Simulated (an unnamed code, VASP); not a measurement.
## Si2Ni in two plane-wave programs

Wanted: the spread between two codes on one cell, functional and k mesh. The cell comes out of the VASP series on this material, whose earlier steps may have relaxed, scaled or displaced it; both programs get it as it stands.

Program: the unnamed code. Level of theory: plane waves, with VASP 6.6.1 beside it; relaxation of cell and atoms at LDA and relaxation of cell and atoms at PBEsol with D4. Results are calculated unless marked as measured.

### Step 1. The starting structure

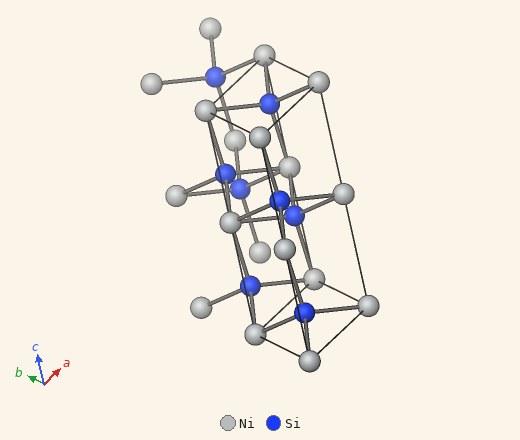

The starting structure, seen slightly off an axis (nickel light grey, silicon blue). 1×2×1 cells are drawn. Some periodic images of atoms are drawn too.

As a file:

```
Ni Si
1.0
     0.00000    2.67814    2.67814
     2.67814    0.00000    2.67814
     5.35000    5.35000    0.00628
Ni Si
2 4
Cartesian
  0.0000 0.0000 0.0000
  2.6750 2.6750 0.0031
  4.0152 4.0152 4.0192
  6.6902 6.6902 4.0223
  1.3379 1.3379 1.3402
  4.0129 4.0129 1.3434
```

### Step 2. VASP: relaxation of cell and atoms, LDA

The relaxed volume is the usual yardstick between codes: its relative difference is about their pressure difference at one cell divided by the bulk modulus.

Lines of VASP's logs that name or quote its potential files are left out.

File INCAR:

```
SYSTEM = Si2Ni
PREC = Accurate
ENCUT = 450
EDIFF = 1E-06
NELM = 100
ISMEAR = 0
SIGMA = 0.05
LREAL = .FALSE.
ALGO = Normal
GGA = CA
NBANDS = 27
ISPIN = 2
MAGMOM = 1 -1 0 0 0 0
LASPH = .TRUE.
LMAXMIX = 4
LORBIT = 11
LWAVE = .FALSE.
LCHARG = .FALSE.
KPAR = 8
IBRION = 2
NSW = 50
ISIF = 3
EDIFFG = -0.006
```

File POSCAR:

```
Si2Ni
1.0
    0.0000000000      2.6781395912      2.6781395912
    2.6781395912      0.0000000000      2.6781395912
    5.3499985447      5.3499985447      0.0062806377
Ni Si
2 4
Direct
    0.0000000000      0.0000000000      0.0000000000
    0.0000000000      0.0000000000      0.5000000000
    0.7499323164      0.7499323164      0.3751015254
    0.7499323164      0.7499323164      0.8751015254
    0.2500676836      0.2500676836      0.1248984746
    0.2500676836      0.2500676836      0.6248984746
```

File KPOINTS:

```
Automatic mesh
0
Gamma
10 10 10
0 0 0
```

Potentials, in the order of the species: Ni and Si (LDA family, release 64).

Launch:

```bash
$ mpirun -np 8 vasp_std
```

Numbers of over 12 decimals in the logs are rounded to 6 here.

The log of the run:

```text
[banner, memory and clock lines left out]
running    8 mpi-ranks, on    1 nodes
 distrk:  each k-point on    1 cores,    8 groups
 distr:  one band on    1 cores,    1 groups

 POSCAR found type information on POSCAR NiSi
 POSCAR found :  2 types and       6 ions
|                                                                             |
|           W    W    AA    RRRRR   N    N  II  N    N   GGGG   !!!           |
|           W    W   A  A   R    R  NN   N  II  NN   N  G    G  !!!           |
|           W    W  A    A  R    R  N N  N  II  N N  N  G       !!!           |
|           W WW W  AAAAAA  RRRRR   N  N N  II  N  N N  G  GGG   !            |
|           WW  WW  A    A  R   R   N   NN  II  N   NN  G    G                |
|           W    W  A    A  R    R  N    N  II  N    N   GGGG   !!!           |
|                                                                             |
|     For optimal performance we recommend to set                             |
|       NCORE = 2 up to number-of-cores-per-socket                            |
|     NCORE specifies how many cores store one orbital (NPAR=cpu/NCORE).      |
|     This setting can greatly improve the performance of VASP for DFT.       |
|     The default, NCORE=1 might be grossly inefficient on modern             |
|     multi-core architectures or massively parallel machines. Do your        |
|     Unfortunately you need to use the default for GW and RPA                |
|     calculations (for HF NCORE is supported but not extensively tested      |
|     yet).                                                                   |
|                                                                             |

 LDA part: xc-table for (Slater(with rela. corr.)+CA(PZ))
 , standard interpolation
 POSCAR, INCAR and KPOINTS ok, starting setup
 FFT: planning ... GRIDC
 FFT: planning ... GRID_SOFT
 FFT: planning ... GRID
 WAVECAR not read
 entering main loop
       N       E                     dE             d eps       ncg     rms          rms(c)
DAV:   1     0.185557975554E+03    0.18556E+03   -0.13885E+04 12560   0.125E+03
DAV:   2    -0.289848764589E+02   -0.21454E+03   -0.20320E+03 12680   0.282E+02
DAV:   3    -0.432844858000E+02   -0.14300E+02   -0.13840E+02 15411   0.833E+01
DAV:   4    -0.437245546904E+02   -0.44007E+00   -0.43706E+00 15726   0.138E+01
DAV:   5    -0.437384129202E+02   -0.13858E-01   -0.13848E-01 16405   0.254E+00    0.242E+01
DAV:   6    -0.517886937190E+02   -0.80503E+01   -0.92588E+01 14486   0.175E+02    0.337E+01
DAV:   7    -0.400706293689E+02    0.11718E+02   -0.26333E+01 15224   0.109E+02    0.665E+00
DAV:   8    -0.399810252914E+02    0.89604E-01   -0.59786E+00 19425   0.321E+01    0.497E+00
DAV:   9    -0.398022501053E+02    0.17878E+00   -0.93104E-01 16934   0.150E+01    0.965E-01
DAV:  10    -0.398009357011E+02    0.13144E-02   -0.25551E-02 18417   0.205E+00    0.576E-01
DAV:  11    -0.397985873954E+02    0.23483E-02   -0.24665E-03 15625   0.310E-01    0.324E-01
DAV:  12    -0.397982794931E+02    0.30790E-03   -0.56244E-04 17159   0.250E-01    0.100E-01
DAV:  13    -0.397983008765E+02   -0.21383E-04   -0.40680E-05 16115   0.457E-02    0.631E-02
DAV:  14    -0.397982879068E+02    0.12970E-04   -0.16872E-05 18240   0.754E-02    0.290E-02
DAV:  15    -0.397982842614E+02    0.36454E-05   -0.10372E-05 19212   0.457E-02    0.895E-03
DAV:  16    -0.397982840253E+02    0.23608E-06   -0.10346E-06  7974   0.161E-02
   1 F= -.39798284E+02 E0= -.39796786E+02  d E =-.397983E+02  mag=     0.0000
 curvature:   0.00 expect dE= 0.000E+00 dE for cont linesearch  0.000E+00
 trial: gam= 0.00000 g(F)=  0.520E-05 g(S)=  0.728E-07 ort = 0.000E+00 (trialstep = 0.100E+01)
 search vector abs. value=  0.527E-05
 reached required accuracy - stopping structural energy minimisation
```

OUTCAR, selected parts (step 2):

```text
ion  position               nearest neighbor table
   1  0.000  0.000  0.000-   3 2.32   6 2.32   4 2.32   4 2.32   5 2.32   5 2.32   5 2.32   4 2.32

  LATTYP: Found a trigonal (rhomboedric) cell.
 ALAT       =     6.5498202237
 COS(alpha) =     0.8328110155

 Subroutine GETGRP returns: Found 12 space group operations
 (whereof 12 operations were pure point group operations)

The static configuration has the point symmetry D_3d.

 Found    116 irreducible k-points:

   k-points           NKPTS =    116   k-points in BZ     NKDIM =    116   number of bands    NBANDS=     27

   dimension x,y,z NGX =    28 NGY =   28 NGZ =   54
   dimension x,y,z NGXF=    56 NGYF=   56 NGZF=  108

   ENCUT  =  450.0 eV  33.07 Ry    5.75 a.u.   6.55  6.55 13.09*2*pi/ulx,y,z

   NELECT =      36.0000    total number of electrons

 k-points in reciprocal lattice and weights: Automatic mesh
   0.00000000  0.00000000  0.00000000       0.001
   0.10000000  0.00000000 -0.00000000       0.006
   0.20000000  0.00000000 -0.00000000       0.006
   0.30000000  0.00000000 -0.00000000       0.006
   0.40000000  0.00000000 -0.00000000       0.006
   0.50000000  0.00000000  0.00000000       0.003
   0.10000000  0.10000000 -0.00000000       0.006
   0.20000000  0.10000000 -0.00000000       0.012
   0.30000000  0.10000000  0.00000000       0.012
[...]
0.00000000  0.00000000  0.50000000       0.001
   0.50000000  0.00000000  0.50000000       0.003

 average (electrostatic) potential at core
       1 -81.8871       2 -81.8871       3 -81.0510       4 -81.0510       5 -81.0510
       6 -81.0510

 E-fermi :  10.8214

 spin component 1
 k-point     1 :       0.0000    0.0000    0.0000
  band No.  band energies     occupation
    ...
     12       7.2825      1.00000
     13       7.2825      1.00000
     14       9.2943      1.00000
     15       9.2943      1.00000
     16      10.6513      1.00000
     17      12.5386      0.00000
     18      12.5386      0.00000
     19      12.5532      0.00000
     20      12.5568      0.00000
     21      12.6192      0.00000
    ...

 k-point     2 :       0.1000    0.0000   -0.0000
  band No.  band energies     occupation
    ...
     12       7.1787      1.00000
     13       7.2744      1.00000
     14       8.8573      1.00000
     15       9.0059      1.00000
     16      10.2490      1.00000
     17      11.4897      0.00000
     18      11.7318      0.00000
     19      11.8512      0.00000
     20      11.8694      0.00000
     21      13.0971      0.00000
    ...

 k-point     3 :       0.2000    0.0000   -0.0000
  band No.  band energies     occupation
    ...
     12       7.0875      1.00000
     13       7.2492      1.00000
     14       8.3466      1.00000
     15       8.4376      1.00000
     16       8.8270      1.00000
     17      11.0310      0.00000
     18      11.0473      0.00000
     19      11.2477      0.00000
     20      11.7439      0.00000
     21      13.5929      0.00000
    ...

 k-point     4 :       0.3000    0.0000   -0.0000
  band No.  band energies     occupation
    ...
     14       7.7037      1.00000
     15       7.9146      1.00000
     16       8.0073      1.00000
     17      10.2420      1.00000
     18      10.2574      1.00000
     19      10.9049      0.00910
     20      12.1993      0.00000
     21      13.0501      0.00000
     22      13.0544      0.00000
     23      13.7273      0.00000
    ...

 k-point     5 :       0.4000    0.0000   -0.0000
  band No.  band energies     occupation
    ...
     15       7.5720      1.00000
     16       7.6019      1.00000
     17       9.5834      1.00000
     18       9.5987      1.00000
     19      10.5686      1.00000
     20      12.4929      0.00000
     21      12.4930      0.00000
     22      12.7319      0.00000
     23      12.7356      0.00000
     24      13.6443      0.00000
    ...

 k-point     6 :       0.5000    0.0000    0.0000
  band No.  band energies     occupation
    ...
     15       7.2820      1.00000
     16       7.5200      1.00000
     17       9.2987      1.00000
     18       9.3144      1.00000
     19      10.3805      1.00000
     20      12.1247      0.00000
     21      12.5784      0.00000
     22      12.6325      0.00000
     23      12.6361      0.00000
     24      13.5263      0.00000
    ...

  Total        0.0001428      0.0001428      0.0001428     -0.0012240      0.0012240      0.0012240
  in kB        0.0029831      0.0029831      0.0029831     -0.0255682      0.0255682      0.0255682
  external PRESSURE =       0.0029831 kB  Pullay stress =       0.0000000 kB

  energy-cutoff  :      450.00
  volume of cell :       76.70
      direct lattice vectors                 reciprocal lattice vectors
     0.000000000  2.678139591  2.678139591    -0.186806417  0.186587115  0.186806417
     2.678139591  0.000000000  2.678139591     0.186587115 -0.186806417  0.186806417
     5.349998545  5.349998545  0.006280638     0.093512859  0.093512859 -0.093512859

 POSITION                                       TOTAL-FORCE (eV/Angst)
 -----------------------------------------------------------------------------------
      0.00000      0.00000      0.00000         0.000000      0.000000      0.000000
      2.67500      2.67500      0.00314         0.000000      0.000000     -0.000000
      4.01522      4.01522      4.01920         0.002997      0.002997     -0.002997
      6.69022      6.69022      4.02234         0.002997      0.002997     -0.002997
      1.33792      1.33792      1.34022        -0.002997     -0.002997      0.002997
      4.01292      4.01292      1.34336        -0.002997     -0.002997      0.002997
 -----------------------------------------------------------------------------------
    total drift:                                0.000000      0.000000      0.000000

  FREE ENERGIE OF THE ION-ELECTRON SYSTEM (eV)
  ---------------------------------------------------
  free  energy   TOTEN  =       -39.7982840253 eV

  energy  without entropy=      -39.7952886526  energy(sigma->0) =      -39.79678634

 reached required accuracy - stopping structural energy minimisation

 total charge
# of ion       s       p       d       tot
------------------------------------------
    1        0.580   0.843   8.489   9.911
    2        0.580   0.843   8.489   9.911
    3        0.746   0.870   0.000   1.615
    4        0.746   0.870   0.000   1.615
    5        0.746   0.870   0.000   1.615
    6        0.746   0.870   0.000   1.615
--------------------------------------------------
tot          4.142   5.164  16.978  26.284

 magnetization (x)
# of ion       s       p       d       tot
------------------------------------------
    1       -0.000  -0.000   0.000  -0.000
    2        0.000   0.000  -0.000   0.000
    3        0.000   0.000   0.000   0.000
    4       -0.000  -0.000   0.000  -0.000
    5       -0.000  -0.000   0.000  -0.000
    6        0.000   0.000   0.000   0.000
--------------------------------------------------
tot          0.000   0.000   0.000   0.000

[... 1 further part left out ...]
```

CONTCAR:

```
Si2Ni
   1.00000000000000
     0.0000000000000000    2.6781395911999999    2.6781395911999999
     2.6781395911999999    0.0000000000000000    2.6781395911999999
     5.3499985447000000    5.3499985447000000    0.0062806377000000
  Ni              Si
     2     4
Direct
     0.0000000000000000    0.0000000000000000    0.0000000000000000
     0.0000000000000000    0.0000000000000000    0.5000000000000000
     0.7499323163999989    0.7499323163999989    0.3751015253999981
     0.7499323163999989    0.7499323163999989    0.8751015253999981
     0.2500676836000011    0.2500676836000011    0.1248984746000019
     0.2500676836000011    0.2500676836000011    0.6248984746000019
```

(Part 1 of 2 ends here.)

[Lines on the potential files, build, host, timing and source positions are cut from VASP's logs without a mark.]

[Logs are printed without paths, hosts, clocks, repeated set-up lines and the standing remarks that a program may print on its own settings, such as how far it seeks lower states.]

[Hosts, paths, dates, database ids (printed as entryN), source tags and the programs' standing remarks are cut or masked in the printed files.]
